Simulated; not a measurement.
**MnPt3: exchange against strain, a fit and a prediction**

One exchange coupling of MnPt3 was computed for several values of isotropic strain. Fit a simple law to all rows but one, and predict the row left out.

Calculated with an electronic-structure code; PBEsol; plane-wave spin-polarised DFT, collinear, PAW, exchange couplings from one run's states; PAW set soft_1.

### 1. The structure

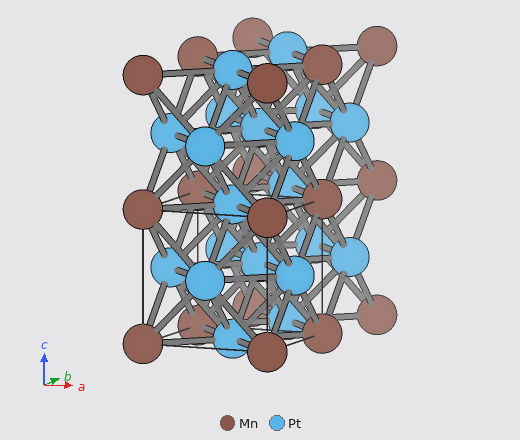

The cell as given, slightly off an axis (manganese brown, platinum blue). 1×2×2 cells are drawn. Some periodic images of atoms are drawn too.

### 2. The reference run

input.yaml reads:

```yaml
crystal:
  lattice:
    - [3.9, 0.0, 0.0]
    - [0.0, 3.9, 0.0]
    - [0.0, 0.0, 3.9]
  atoms:
    - { symbol: Mn, position: [0.0, 0.0, 0.0], spin: 3.7 }
    - { symbol: Pt, position: [0.0, 0.5, 0.5] }
    - { symbol: Pt, position: [0.5, 0.0, 0.5] }
    - { symbol: Pt, position: [0.5, 0.5, 0.0] }
magnetization:
  spin_polarized: true
kpoints:
  mp_grid: { grid: [10, 10, 10] }
  band_path:
    path:
      - [0.0, 0.0, 0.0]
      - [0.0, 0.5, 0.0]
      - [0.5, 0.5, 0.0]
      - [0.0, 0.0, 0.0]
      - [0.5, 0.5, 0.5]
      - [0.0, 0.5, 0.0]
      - [0.5, 0.5, 0.5]
    npoints: 11
hamiltonian:
  xc: pbesol
  pseudopotentials: { kind: paw, paw: { folder: soft_1 }, xc_functional: pbe }
scf:
  occupations: { method: fermi_dirac, width: 0.1 }
  lower_state_search: "off"
output:
  write_bands: true
  eigenstates:
    nscf_kmesh: { grid: [10, 10, 10] }
    top_band: c70
    exchange_couplings: { magnetic: [{ species: Mn }] }
checkpoint:
  read: ground.run
```

The run is started by

```sh
$ dft run input.yaml --threads 4 --pin off --max-ram 8192MiB --backend cpu --events-out ev --progress --plain --runs-dir out
```

Numbers of over 12 decimals in the logs are rounded to 6 here.

What it wrote:

```text
[...]
k-point 0 ↑: bands = [... 31 lower, 21.0714, 21.0714, 21.3628, 21.8254, 21.8254, 21.8254, 22.9492, 22.9492, ... 5 higher]
  k-point 1 ↑: bands = [... 31 lower, 20.8293, 21.0699, 21.2484, 21.3797, 21.3797, 21.8257, 22.3344, 23.7389, ... 5 higher]
  k-point 2 ↑: bands = [... 31 lower, 20.6292, 20.8986, 20.8986, 20.9786, 21.0267, 21.0665, 21.8266, 25.0008, ... 5 higher]
  k-point 55 ↓: bands = [... 31 lower, 20.8911, 21.5031, 21.5031, 21.5031, 23.1776, 23.1776, 23.1776, 23.5608, ... 5 higher]
[key lines of the parts left out:]
SCF converged after 2 iterations
Magnetization: 4.1924 μB (36.5962 up, 32.4038 down)
Free energy (F): -41026.188279 eV
Fermi energy:    21.253796 eV
```

The job ended after 81 s (4 threads of Intel Xeon 6975P-C (Granite Rapids), shared host; peak memory 2.3 GiB).

The state is ferromagnetic, the couplings are taken by the formula for constrained moments, and E = −Σ J_ij e_i·e_j over ordered pairs of unit vectors. The series follows the Mn–Mn pairs at 3.90 Å that are the strongest in this run. The other runs scale the cell and the atoms with it by 1 + ε, without relaxing, and converge the same order anew.

### 3. The series

| strain ε (%) | J (meV) | mean-field temperature (K) | largest moment (μB) | cheapest rotation on the mesh | gap |
| --- | --- | --- | --- | --- | --- |
| -4 | 9.621 | 173 | 3.44 | not negative | none |
| -2 | ? | ? | ? | ? | ? |
| -1 | 9.116 | 309 | 3.66 | not negative | none |
| 0 | 8.796 | 319 | 3.72 | not negative | none |
| +1 | 8.429 | 319 | 3.79 | not negative | none |
| +2 | 8.028 | 312 | 3.85 | not negative | none |
| +4 | 7.133 | 263 | 3.97 | not negative | none |

The cheapest rotation is the lowest energy of a small turn of the moments; a negative one marks a state that is not the lowest by its couplings. Wanted: J at strain ε = -2 %.

### 4. The fit

J is a net of several terms, and no law is assured; as a first guess try a power of the distance, |J| ∝ d^(−n), a straight line of ln|J| against ln(1 + ε): ln|J| = a + b ln(1 + ε), with n = −b.

| x = ln(1 + ε) | y = ln\|J\| | x − x̄ | y − ȳ | fit |
| --- | --- | --- | --- | --- |
| -0.04082 | 2.264 | -0.0438 | 0.126 | 2.300 |
| -0.01005 | 2.210 | -0.0131 | 0.0721 | 2.186 |
| 0 | 2.174 | -0.00302 | 0.0364 | 2.149 |
| 0.009950 | 2.132 | 0.00693 | -0.00626 | 2.112 |
| 0.01980 | 2.083 | 0.0168 | -0.0550 | 2.076 |
| 0.03922 | 1.965 | 0.0362 | -0.173 | 2.004 |

With x̄ = 0.003017 and ȳ = 2.138, least squares gives b = Σ(x − x̄)(y − ȳ)/Σ(x − x̄)² = -3.691 and a = ȳ − b x̄ = 2.149. At x = -0.02020 the line gives y = 2.224, so J = 9.24 meV.

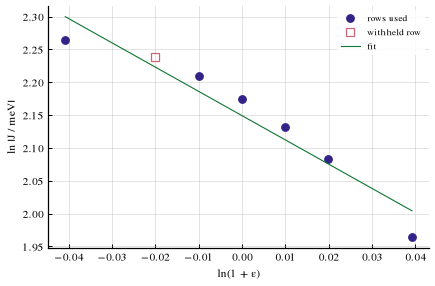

The straight-line fit, with the withheld run beside it.

### 5. Results

| Quantity | Value |
| --- | --- |
| J predicted by the fit | 9.24 meV |
| J of the withheld run | 9.37 meV |
| mean-field temperature of the withheld run | 285 K |
| largest moment of the withheld run | 3.59 μB |
| its cheapest rotation and gap | not negative, none |

What this shows: The fit predicts 9.24 meV, and the withheld run gave 9.37 meV: a miss of 1.4 %. The line holds the rows used within 5 % of J. The mean exponent is n = 3.7; between neighbouring rows it runs from 1.8 to 6.1. In 1 of the 7 runs the program gave no Tyablikov temperature (mean unsettled).

What this leaves open: Computed site moments are counted inside spheres whose size follows the cell. Atoms were strained with the cell and not relaxed. Temperatures are mean-field values for classical spins, which lie above the model's own transition. Against total energies, these couplings put the other orders at 41 meV («antiferro q=(0,1/2,1/2) +−», self-consistent 19), 37 meV («antiferro q=(0,0,1/2) +−», self-consistent 23) and 142 meV («antiferro q=(1/2,1/2,1/2) +−», self-consistent 166) a magnetic atom above «ferro +» (free energies at a smearing of 0.1 eV; pairs out to 11.0 Å, the last 1 Å of which moves the sums by up to 1.0e-4 meV; q in fractions of the reciprocal vectors of the smallest cell). The cell is a database entry; whether it is the phase that this substance takes at low temperature was not checked, so the results belong to this structure alone. The program's own search for lower states was off in the run that this rests on.

[Logs and program files are shortened in this print: banners, set-up blocks, solver, clock and traceback lines can be left out without a mark of their own.]

[Logs are printed without paths, hosts, clocks, repeated set-up lines and the standing remarks that a program may print on its own settings, such as how far it seeks lower states.]

[Hosts, paths, dates, database ids (printed as entryN), source tags and the programs' standing remarks are cut or masked in the printed files.]

[Where a cell is said to come from a database of computed structures, the database is the Materials Project.]
